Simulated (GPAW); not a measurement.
# Bands of RbCaH₃ along high-symmetry lines

RbCaH₃, cubic, space group Pm3̄m (No. 221), with a = 4.547 Å. The bands below were calculated in GPAW with the LDA functional (a plane-wave cutoff of 600 eV). Dots are the computed points. Zero is the top of the valence band.

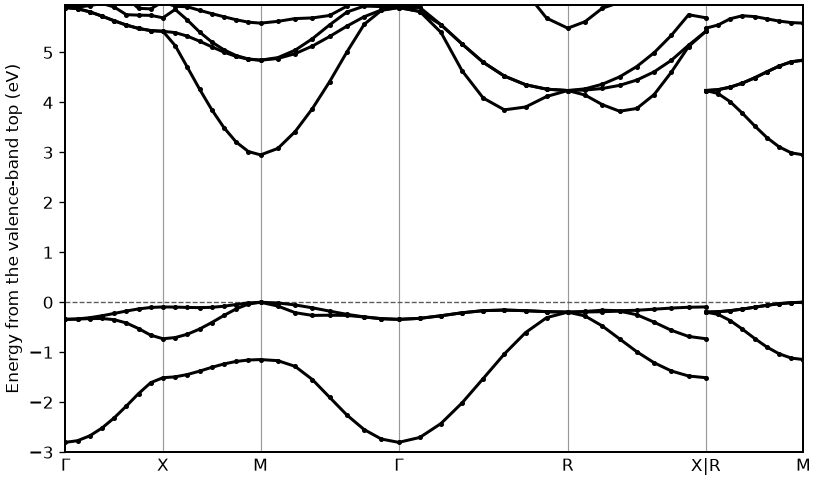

Both band edges lie at M on this path. The gap is 2.95 eV and direct on this path, to within 0.01 eV. The uppermost set of filled bands, three in number, spans 2.8 eV on these lines. Gaps from LDA tend to fall short of measured ones, often by a third or more.

| point | highest filled (eV) | lowest empty (eV) | difference (eV) |
| --- | --- | --- | --- |
| Γ | −0.34 | 5.90 | 6.24 |
| X | −0.09 | 5.42 | 5.52 |
| M | 0.00 | 2.95 | 2.95 |
| R | −0.20 | 4.24 | 4.43 |

Wall times in the study that this comes from, which may hold more runs than are used here (GPAW, LDA, RbCaH3, 5 atoms, cutoff 600 eV), all on 4 MPI ranks of Arm Neoverse V1, shared host:

| run | k-mesh | wall time |
| --- | --- | --- |
| SCF | 6×6×6 | 11 s |
| bands | – | 21 s |

Each time is that of one step. Some steps read the files of earlier runs, which need not all be listed here.
